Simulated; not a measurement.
# How CaSe (Fm-3m) expands on warming

Aim: the lattice, expansion, heat capacity and bulk modulus of CaSe as it warms.

What experiment has found for this phase:
- heat capacity C_P per formula unit 48.1 J/mol/K near room temperature (given in “High-Throughput Prediction of Finite-Temperature Properties using the Quasi-Harmonic Approximation”, 2016, arXiv:1603.06924)

Calculated with an electronic-structure code; DFT r2SCAN, scalar-relativistic, plane waves, PAW.

The database entry behind the starting cell differs from later determinations by our own check (0.1 to 0.3 % short, probably kX units), so it need not match the best structure at ambient conditions.

**1. The starting structure**

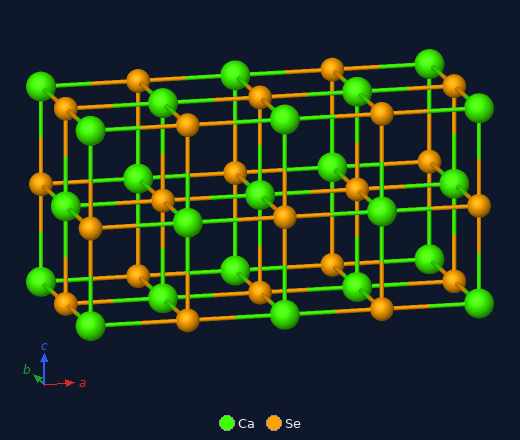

The starting structure, seen slightly off an axis (calcium green, selenium orange). 2×1×1 cells are drawn. This picture shows the conventional cell, with its axes. Some periodic images of atoms are drawn too.

**2. A first coarse run**

Before spending time, one coarse run tells the gap and the pressure of the starting cell.

Contents of input.yaml:

```yaml
crystal:
  lattice:
    - [0.0, 2.956, 2.956]
    - [2.956, 0.0, 2.956]
    - [2.956, 2.956, 0.0]
  atoms:
    - { symbol: Ca, position: [0.0, 0.0, 0.0] }
    - { symbol: Se, position: [0.5, 0.5, 0.5] }
kpoints:
  mp_grid: { grid: [6, 6, 6] }
hamiltonian:
  xc: r2scan
scf:
  occupations: { method: gaussian, width: 0.1 }
  lower_state_search: "off"
output:
  forces: true
  stress: true
  eigenvalues: true
```

Command:

```sh
$ dft run input.yaml --threads 4 --pin off --max-ram 16384MiB --backend cpu --events-out ev --progress --plain --runs-dir out
```

Numbers of over 12 decimals in the logs are rounded to 6 here.

The log of the run:

```text
Engine: dft, aarch64-unknown-linux-gnu
Pseudopotentials: kind: paw
Pseudopotential: Ca, paw, valence charge 10, recommended cutoff 500 eV (meta_gga), Ca.paw
Pseudopotential: Se, paw, valence charge 16, recommended cutoff 500 eV (meta_gga), Se.paw
Functional definition: r2SCAN
  parameter k0 = 0.174
  parameter k1 = 0.065
  parameter a1 = 4.9479
  exchange = r2scan_x(k0 = k0, k1 = k1, a1 = a1)
  correlation = r2scan_c
Crystal: 2 atoms, lattice volume = 51.659 Å³
Basis set: ecut = 500 eV, 1363 PW (Γ), exchange–correlation on 128×128×128 points (64 copies of the dense FFT grid, shifted against one another)
Bands: 17, of which v1, the nominal top of the filled ones, is band 13 counted from 1 (12 counted from 0)
Symmetry: 48 space group operations
Space group: Fm-3m (ITA 225), of the structure as read, at distance tolerance 3.7e-5 Å
k-points: 16 of 216
Non-local potential: Ca, projectors of the file, l = 0: 3, l = 1: 2, l = 2: 2
Non-local potential: Se, projectors of the file, l = 0: 2, l = 1: 2, l = 2: 3, l = 3: 1
PAW form: soft (Blöchl's): semilocal exchange-correlation on the pseudo side does not see the compensation charge
PAW frozen core: Ca, regenerated for the run's functional (the file was generated under x = pbe(κ = 0.804, μ = 0.219515), c = pbe(β = 0.066725))
PAW frozen core: Se, regenerated for the run's functional (the file was generated under x = pbe(κ = 0.804, μ = 0.219515), c = pbe(β = 0.066725))
PAW one-centre angular grid: Ca, 302 points (default); XC on 160 Gauss nodes
PAW one-centre angular grid: Se, 590 points (default); XC on 160 Gauss nodes
Initial density: superposition of atomic densities (neutral atoms: chi_scale 0, normalization atom), corrected by the library's trained network
Initial wavefunctions: pseudopotential atomic-orbital guess
Functional: x = r2scan, c = r2scan; τ floored in thin density (d = 2e-4 eV/Å³)
SCF iter   1: F=-7304.432755 eV  HF=-7304.410321 eV  |F-HF|=2.24e-2  |Δ(HF+E_count)|=         —  Δρ=5.73e-3  dr2=2.57e-2  dr2_τ=9.25e-3  ethr=1.77e-3  ⟨swp⟩=6.4  Hψ=1605  notcnv=0
preconditioner: auto → none  [insulator: Δε(μ)=2.614 eV  Ē_g=9.800 eV  σ=0.100 eV  W_gap=1.00  n_scr=14 (ndim 8)  ℏωp=14.6 eV  f_vac=0.000  D(μ)=0.00/eV (n_scr^D=0)  ε∞_Penn≈3.2]
SCF iter   2: F=-7304.447026 eV  HF=-7304.447203 eV  |F-HF|=1.77e-4  |Δ(HF+E_count)|=   3.69e-2  Δρ=1.83e-3  dr2=9.58e-4  dr2_τ=4.16e-4  ethr=9.87e-5  ⟨swp⟩=2.8  Hψ=733  notcnv=0
SCF iter   3: F=-7304.447374 eV  HF=-7304.447278 eV  |F-HF|=9.57e-5  |Δ(HF+E_count)|=   7.55e-5  Δρ=8.79e-4  dr2=1.91e-4  dr2_τ=1.76e-5  ethr=3.69e-6  ⟨swp⟩=2.0  Hψ=544  notcnv=0
SCF iter   4: F=-7304.447382 eV  HF=-7304.447385 eV  |F-HF|=2.45e-6  |Δ(HF+E_count)|=   1.06e-4  Δρ=2.84e-4  dr2=2.15e-5  dr2_τ=4.08e-6  ethr=7.36e-7  ⟨swp⟩=2.0  Hψ=464  notcnv=0
SCF iter   5: F=-7304.447387 eV  HF=-7304.447387 eV  |F-HF|=1.19e-7  |Δ(HF+E_count)|=   2.33e-6  Δρ=4.23e-5  dr2=5.16e-7  dr2_τ=4.37e-8  ethr=8.29e-8  ⟨swp⟩=2.8  Hψ=512  notcnv=0
SCF iter   6: F=-7304.447387 eV  HF=-7304.447387 eV  |F-HF|=1.56e-8  |Δ(HF+E_count)|=   2.82e-8  Δρ=6.28e-6  dr2=2.00e-8  dr2_τ=1.61e-9  ethr=3.85e-10  ⟨swp⟩=5.9  Hψ=1245  notcnv=0
SCF 1 converged in 6 iterations: F = -7304.447387 eV  dr2 = 2.00e-8
  greatest PAW one-centre occupation: 1.000 electrons in one spin orbital (limit 2), on the Se atom at site 1 (counted from 0), in its partial waves of l = 2
SCF converged after 6 iterations
Free energy (F): -7304.447387 eV
Harris-Foulkes:  -7304.447387 eV  (|F-HF|=1.56e-8)
Internal energy: -7304.447387 eV  (E = F + TS)
E sigma→0 (E₀):  -7304.447387 eV
Fermi energy:    8.079064 eV
--- Per-component energies (eV) ---
  E_band       = -531.509724
  E_kinetic    = 398.795803
  E_local      = -3202.052020  (includes V_loc(G=0)·N_el)
  E_nonlocal   = -533.385387
  E_hartree    = 1471.743552
  E_xc         = -236.983172
  E_vxc        = -301.990601  (∫ρ·V_xc dr)
  E_paw        = -2788.146162  (= ΣΔE_a)
  E_vpaw       = 146.869120  (= ΣTr[D̂ρ^β])
  E_aug_tail   = -0.000213  (compensation charges beyond the density's cutoff)
  E_vtau       = 16.769852  (kinetic-family band-sum trace: ∫τ·v_τ [+ j·A + Jᵃ·Aᵃ] dr)
  E_ewald      = -2412.434353
  E_core_change = -1.985436  (= ΣΔE_core)
  E_smearing   = -0.000000  (= −TS)
  E_closure    = -0.000000  (closes the sum)
  Σ components = -7304.447387   (vs F -7304.447387, Δ=0.00e0)
--- Forces (eV/Å), atoms counted from 1 ---
  atom   1  Ca    -0.00000000     0.00000000     0.00000000
  atom   2  Se     0.00000000    -0.00000000    -0.00000000
  max |Σ_I F_I| component: 1.72e-29 eV/Å
--- Stress (GPa, compression-positive) ---
        0.616414       0.000000       0.000000
        0.000000       0.616414       0.000000
       -0.000000      -0.000000       0.616414
  P = ⅓ Tr σ = 0.6164 GPa (6.164 kbar)
--- Band table (eV; the first three rows and the last of 16) ---
  k-point 0: bands = [... 9 lower, -5.3614, 6.8343, 6.8343, 6.8343, 10.9867, 11.0545, 11.0545, 11.0545]
  k-point 1: bands = [... 9 lower, -5.1953, 5.6938, 6.4555, 6.4555, 11.0438, 11.4255, 11.4255, 12.3642]
  k-point 2: bands = [... 9 lower, -4.8354, 4.1719, 5.8794, 5.8794, 11.3610, 12.2859, 12.2859, 13.6138]
  k-point 15: bands = [... 9 lower, -4.6874, 4.5301, 5.2519, 5.3269, 10.6407, 12.6585, 12.7651, 13.2904]
```

Run time: 1.6 s. Hardware: 4 threads of Arm Neoverse V1, shared host; peak memory 0.44 GiB; 4.1 s of CPU time.

The column dr2 measures how far the density is from self-consistency, as an energy; F and HF (Harris–Foulkes) agree once it is small.

This step gave:

```yaml
pressure: 0.6164 GPa
gap_on_the_k_mesh: 2.490 eV
volume_per_atom: 25.83 Å³/atom
```

The start is under 0.62 GPa at this level and looks like an insulator or semiconductor on this mesh.

**3. Relaxation**

The vibrations must be taken about the equilibrium of this functional, not about the starting cell, so the structure is relaxed.

input.yaml, the sections that differ from step 2:

```yaml
kpoints:
  mp_grid: { grid: [8, 8, 8] }
scf:
  occupations: { method: gaussian, width: 0.02 }
  lower_state_search: "off"
relax:
  adjacent_minimum: "off"
  f_tol: 0.005
  max_steps: 80
  cell: { stress_tol: 0.05 }
# crystal, hamiltonian, output: as in step 2
```

The log of the run:

```text
[...]
Crystal: 2 atoms, lattice volume = 51.659 Å³
Basis set: ecut = 500 eV, 1363 PW (Γ), exchange–correlation on 128×128×128 points (64 copies of the dense FFT grid, shifted against one another)
Bands: 17, of which v1, the nominal top of the filled ones, is band 13 counted from 1 (12 counted from 0)
Symmetry: 48 space group operations
[...]
k-points: 29 of 512
[...]
SCF iter   1: F=-7304.433262 eV  HF=-7304.410848 eV  |F-HF|=2.24e-2  |Δ(HF+E_count)|=         —  Δρ=5.73e-3  dr2=2.57e-2  dr2_τ=9.24e-3  ethr=1.77e-3  ⟨swp⟩=7.5  Hψ=3142  notcnv=0
[...]
SCF iter   6: F=-7304.447964 eV  HF=-7304.447964 eV  |F-HF|=1.69e-8  |Δ(HF+E_count)|=   2.71e-8  Δρ=5.78e-6  dr2=1.55e-8  dr2_τ=1.43e-9  ethr=3.85e-10  ⟨swp⟩=5.6  Hψ=2165  notcnv=0
SCF 1 converged in 6 iterations: F = -7304.447964 eV  dr2 = 1.55e-8
[...]
relax step   1: F+E_penalty+E_count = -7304.44796418 eV  Δ(F+E_penalty+E_count) = +0.000e0 eV  max|allowed force component| = 1.742e-30 eV/Å  Δτ_max = 0.0000 Å  P = +0.610 GPa  Ω = 51.659 Å³  (6 SCF iters, dr2 threshold 1.00e-7 eV, accepted)
Crystal: 2 atoms, lattice volume = 52.525 Å³
[...]
iter 1 solved again at ethr=2.22e-6 eV; its pass at ethr=3.10e-3 eV (dr2=5.77e-4 eV) is discarded
[...]
SCF iter   5: F=-7304.448790 eV  HF=-7304.448790 eV  |F-HF|=6.05e-9  |Δ(HF+E_count)|=   5.57e-8  Δρ=5.51e-6  dr2=6.34e-9  dr2_τ=2.55e-9  ethr=7.69e-10  ⟨swp⟩=5.1  Hψ=2185  notcnv=0
SCF 2 converged in 5 iterations: F = -7304.448790 eV  dr2 = 6.34e-9
relax step   2: F+E_penalty+E_count = -7304.44878974 eV  Δ(F+E_penalty+E_count) = -8.256e-4 eV  max|allowed force component| = 4.273e-31 eV/Å  Δτ_max = 0.0000 Å  P = -0.267 GPa  Ω = 52.525 Å³  energy of the carried Pulay correction = -6.764e-5 eV  (5 SCF iters, dr2 threshold 2.00e-7 eV, accepted)
Crystal: 2 atoms, lattice volume = 52.258 Å³
[...]
SCF iter   4: F=-7304.449037 eV  HF=-7304.449037 eV  |F-HF|=1.23e-8  |Δ(HF+E_count)|=   1.74e-7  Δρ=6.91e-6  dr2=2.79e-8  dr2_τ=3.67e-9  ethr=6.85e-10  ⟨swp⟩=5.0  Hψ=2040  notcnv=0
SCF 3 converged in 4 iterations: F = -7304.449037 eV  dr2 = 2.79e-8
relax step   3: F+E_penalty+E_count = -7304.44903745 eV  Δ(F+E_penalty+E_count) = -2.477e-4 eV  max|allowed force component| = 1.183e-30 eV/Å  Δτ_max = 0.0000 Å  P = -0.005 GPa  Ω = 52.258 Å³  energy of the carried Pulay correction = -4.693e-5 eV  (4 SCF iters, dr2 threshold 1.78e-7 eV, accepted)
[...]
SCF iter   5: F=-7304.449084 eV  HF=-7304.449084 eV  |F-HF|=1.58e-10  |Δ(HF+E_count)|=   4.56e-9  Δρ=2.18e-7  dr2=4.43e-12  dr2_τ=5.24e-12  ethr=1.00e-12  ⟨swp⟩=5.7  Hψ=1951  notcnv=0
SCF 4 converged in 5 iterations: F = -7304.449084 eV  dr2 = 4.43e-12
relax step   4: F+E_penalty+E_count = -7304.44908437 eV  Δ(F+E_penalty+E_count) = -4.691e-5 eV  max|allowed force component| = 9.861e-31 eV/Å  Δτ_max = 0.0000 Å  P = -0.004 GPa  Ω = 52.258 Å³  stress off target by 4.32e-3 GPa  SCF on the basis re-selected at this cell (its energy is not comparable with the rows above)  (5 SCF iters)
basis re-selected at this cell: Δ(F+E_penalty+E_count) = -4.691e-5 eV, ΔP = +0.000 GPa vs the last step (what re-selecting the basis moved, of the pressure what is left beyond the Pulay correction that the steps carried, after the strain that the cell walked since its last selection, with what the two solves' SCF thresholds leave and, on support functions, any second-order correction that the steps lacked; it is no m [...]
SCF converged after 5 iterations
Free energy (F): -7304.449084 eV
[...]
Internal energy: -7304.449084 eV  (E = F + TS)
E sigma→0 (E₀):  -7304.449084 eV
Fermi energy:    7.959850 eV
[...]
--- Stress (GPa, compression-positive) ---
       -0.004320      -0.000000      -0.000000
       -0.000000      -0.004320      -0.000000
       -0.000000      -0.000000      -0.004320
  P = ⅓ Tr σ = -0.0043 GPa (-0.043 kbar)
--- Band table (eV; the first three rows and the last of 29) ---
  k-point 0: bands = [... 9 lower, -5.4535, 6.7013, 6.7013, 6.7013, 10.7861, 10.9257, 10.9257, 10.9257]
  k-point 1: bands = [... 9 lower, -5.3600, 5.9823, 6.4746, 6.4746, 10.8902, 11.1421, 11.1421, 11.6683]
  k-point 2: bands = [... 9 lower, -5.1227, 4.7581, 6.0279, 6.0279, 10.9949, 11.6745, 11.6745, 12.9224]
  k-point 28: bands = [... 9 lower, -4.7737, 4.7338, 4.7338, 5.0582, 11.6278, 11.6278, 12.5637, 13.0385]
--- Relaxed structure (3 steps of the walk, 3 accepted, 1 SCFs on fresh bases) ---
  F+E_penalty+E_count = -7304.44908437 eV   max|allowed force component| = 9.861e-31 eV/Å   (the final SCF, on the basis selected at the relaxed cell)
  cell:  # Å, volume = 52.2582 Å³
    - [0, 2.967391, 2.967391]
    - [2.967391, 0, 2.967391]
    - [2.967391, 2.967391, 0.0]
  atoms:
    - { symbol: Ca, position: [0, 0, 0] }
    - { symbol: Se, position: [0.5, 0.5, 0.5] }
```

It took 5 s on 4 threads; peak memory 0.49 GiB.

The steps of the relaxation:

```tsv
step	energy less that of the first step (eV)	largest force component (eV/Å)	pressure (GPa)	volume (Å³)
1	0.0000	0.0000	0.61	51.66
2	-0.0008	0.0000	-0.27	52.52
3	-0.0011	0.0000	0.00	52.26
4*	-0.0011	0.0000	0.00	52.26
```

Relaxation steps marked * repeat the geometry before them on a plane-wave basis chosen anew for their cell, so energy and pressure can jump there.

The run keeps the 48 symmetry operations that it works with, so distortions that break them were not tested.

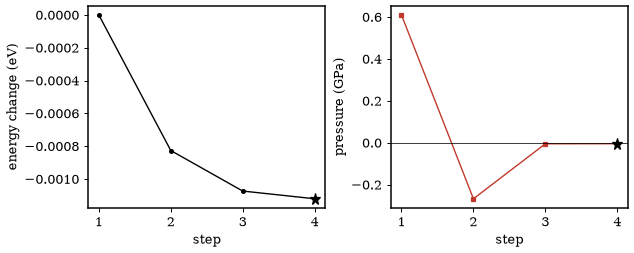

Energy and pressure along the relaxation. Stars mark steps on a basis chosen anew.

```tsv
conventional cell, symmetrised	before	after	change
a (Å)	5.912	5.935	+0.4 %
b (Å)	5.912	5.935	+0.4 %
c (Å)	5.912	5.935	+0.4 %
volume (Å³/atom)	25.83	26.13	+1.2 %
```

Final coordinates:

```
Ca Se
1.0
     0.00000    2.96739    2.96739
     2.96739    0.00000    2.96739
     2.96739    2.96739    0.00000
Ca Se
1 1
Direct
  0.00000 0.00000 0.00000
  0.50000 0.50000 0.50000
```

This step gave:

```yaml
pressure: -0.004320 GPa
gap_on_the_k_mesh: 2.517 eV
volume_per_atom: 26.13 Å³/atom
```

The relaxation ends with a pressure of 0.00 GPa.

**4. Relaxing to small residual forces and stress**

The thresholds are tightened for a last relaxation ahead of the phonons, and where mesh or smearing change with them the cell follows.

Contents of input.yaml:

```yaml
crystal:
  lattice:
    - [0.0, 2.967390835, 2.967390835]
    - [2.967390835, 0.0, 2.967390835]
    - [2.967390835, 2.967390835, 0.0]
  atoms:
    - { symbol: Ca, position: [0.0, 0.0, 0.0] }
    - { symbol: Se, position: [0.5, 0.5, 0.5] }
kpoints:
  mp_grid: { grid: [8, 8, 8] }
hamiltonian:
  xc: r2scan
scf:
  occupations: { method: fixed }
  lower_state_search: "off"
output:
  forces: true
  stress: true
  eigenvalues: true
  write_density: true
  write_potential: true
  elf: true
  volumetric_format: npy
relax:
  adjacent_minimum: "off"
  f_tol: 0.001
  max_steps: 60
  cell: { stress_tol: 0.01 }
```

The log of the run:

```text
[...]
Crystal: 2 atoms, lattice volume = 52.258 Å³
Basis set: ecut = 500 eV, 1363 PW (Γ), exchange–correlation on 128×128×128 points (64 copies of the dense FFT grid, shifted against one another)
Bands: 17, of which v1, the nominal top of the filled ones, is band 13 counted from 1 (12 counted from 0)
Symmetry: 48 space group operations
[...]
k-points: 29 of 512
[...]
SCF iter   1: F=-7304.434457 eV  HF=-7304.413319 eV  |F-HF|=2.11e-2  |Δ(HF+E_count)|=         —  Δρ=5.69e-3  dr2=2.56e-2  dr2_τ=8.94e-3  ethr=1.77e-3  ⟨swp⟩=4.1  Hψ=2501  notcnv=0  defer=17
[...]
SCF iter   6: F=-7304.449084 eV  HF=-7304.449084 eV  |F-HF|=1.18e-8  |Δ(HF+E_count)|=   4.50e-8  Δρ=4.89e-6  dr2=1.14e-8  dr2_τ=1.12e-9  ethr=3.85e-10  ⟨swp⟩=10.5  Hψ=4001  notcnv=0
SCF 1 converged in 6 iterations: F = -7304.449084 eV  dr2 = 1.14e-8
  Residual-converged pass: ⟨swp⟩=1.0  Hψ=609  notcnv=0  max |occ|·‖R‖ = 7.1e-9 eV (tolerance 1.0e-8 eV)  dr2=1.14e-8  dr2_τ=1.12e-9  dr2_onsite=1.59e-8  max |Δocc| = 0.0e0
[...]
relax step   1: F+E_penalty+E_count = -7304.44908436 eV  Δ(F+E_penalty+E_count) = +0.000e0 eV  max|allowed force component| = 6.968e-30 eV/Å  Δτ_max = 0.0000 Å  P = -0.004 GPa  Ω = 52.258 Å³  (6 SCF iters, dr2 threshold 1.00e-7 eV, accepted)
[...]
SCF iter   5: F=-7304.449084 eV  HF=-7304.449084 eV  |F-HF|=9.09e-13  |Δ(HF+E_count)|=  7.28e-12  Δρ=3.95e-8  dr2=2.76e-13  dr2_τ=7.81e-14  ethr=1.00e-12  ⟨swp⟩=6.6  Hψ=3185  notcnv=0
SCF 2 converged in 5 iterations: F = -7304.449084 eV  dr2 = 2.76e-13
relax step   2: F+E_penalty+E_count = -7304.44908437 eV  Δ(F+E_penalty+E_count) = -6.450e-9 eV  max|allowed force component| = 4.470e-30 eV/Å  Δτ_max = 0.0000 Å  P = -0.004 GPa  Ω = 52.258 Å³  stress off target by 4.32e-3 GPa  SCF on the basis re-selected at this cell (its energy is not comparable with the rows above)  (5 SCF iters)
[...]
SCF converged after 5 iterations
Free energy (F): -7304.449084 eV
[...]
Internal energy: -7304.449084 eV  (E = F + TS)
E sigma→0 (E₀):  -7304.449084 eV
Fermi energy:    6.701295 eV
[...]
--- Stress (GPa, compression-positive) ---
       -0.004318       0.000000      -0.000000
        0.000000      -0.004318       0.000000
        0.000000      -0.000000      -0.004318
  P = ⅓ Tr σ = -0.0043 GPa (-0.043 kbar)
--- Band table (eV; the first three rows and the last of 29) ---
  k-point 0: bands = [... 9 lower, -5.4535, 6.7013, 6.7013, 6.7013, 10.7861, 10.9257, 10.9257, 10.9257]
  k-point 1: bands = [... 9 lower, -5.3600, 5.9823, 6.4746, 6.4746, 10.8902, 11.1421, 11.1421, 11.6683]
  k-point 2: bands = [... 9 lower, -5.1227, 4.7581, 6.0279, 6.0279, 10.9949, 11.6745, 11.6745, 12.9224]
  k-point 28: bands = [... 9 lower, -4.7737, 4.7338, 4.7338, 5.0582, 11.6278, 11.6278, 12.5637, 13.0385]
--- Relaxed structure (1 steps of the walk, 1 accepted, 1 SCFs on fresh bases) ---
[...]
cell:  # Å, volume = 52.2582 Å³
    - [0.0, 2.967390835, 2.967390835]
    - [2.967390835, 0.0, 2.967390835]
    - [2.967390835, 2.967390835, 0.0]
  atoms:
    - { symbol: Ca, position: [0.0, 0.0, 0.0] }
    - { symbol: Se, position: [0.500000, 0.500000, 0.500000] }
```

It took 3 s on 4 threads; peak memory 0.49 GiB.

Little changed from the start: no atom moved by 0.005 Å and no cell edge by 0.1 %.

Numbers from this step:

| Quantity | Value |
| --- | --- |
| pressure | -0.004318 GPa |

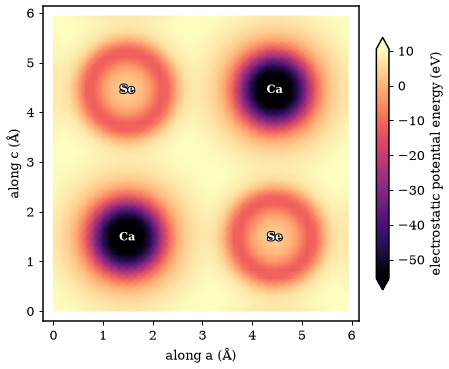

Electrostatic potential energy in the ac plane of the conventional cell at fractional y = 0.000, with atoms of Ca and Se within 0.2 Å of it. With pseudopotentials it is smooth inside the atoms' cores, unlike the true potential. The map starts off the cell's origin, so that atoms lie inside it.

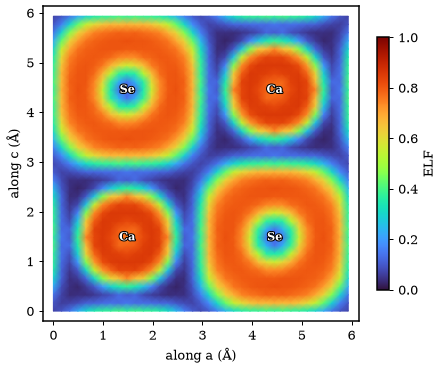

ELF in the ac plane of the conventional cell at fractional y = 0.000, with atoms of Ca and Se within 0.2 Å of it. It is the smooth field of the valence electrons, not physical close to the nuclei. The map starts off the cell's origin, so that atoms lie inside it.

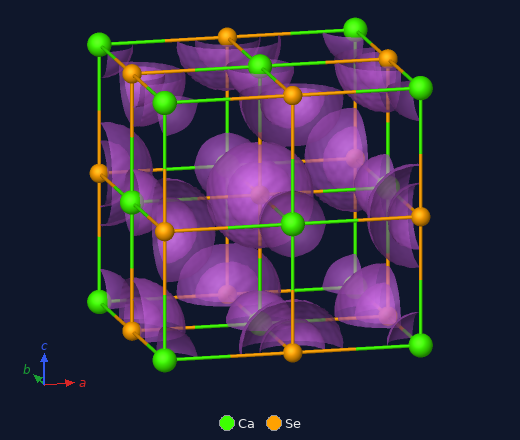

Surface of ELF = 0.78.

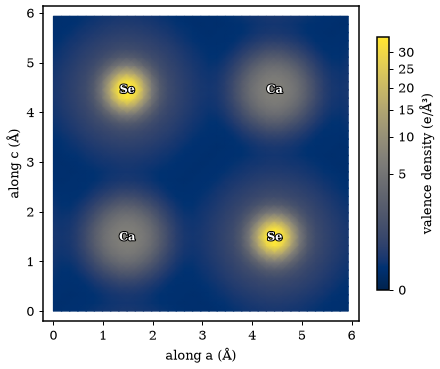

Valence density in the ac plane of the conventional cell at fractional y = 0.000, with atoms of Ca and Se within 0.2 Å of it. It is the smooth field of the valence electrons, not physical close to the nuclei. The map starts off the cell's origin, so that atoms lie inside it. The colour scale is stretched toward low values.

The residual pressure is -0.0043 GPa, small enough for phonons.

(Part 1 of 2 ends here.)

[Logs are printed without paths, hosts, clocks, repeated set-up lines and the standing remarks that a program may print on its own settings, such as how far it seeks lower states.]

[Hosts, paths, dates, database ids (printed as entryN), source tags and the programs' standing remarks are cut or masked in the printed files.]

[A step with changed settings may run another functional than the one named; its input shows which.]
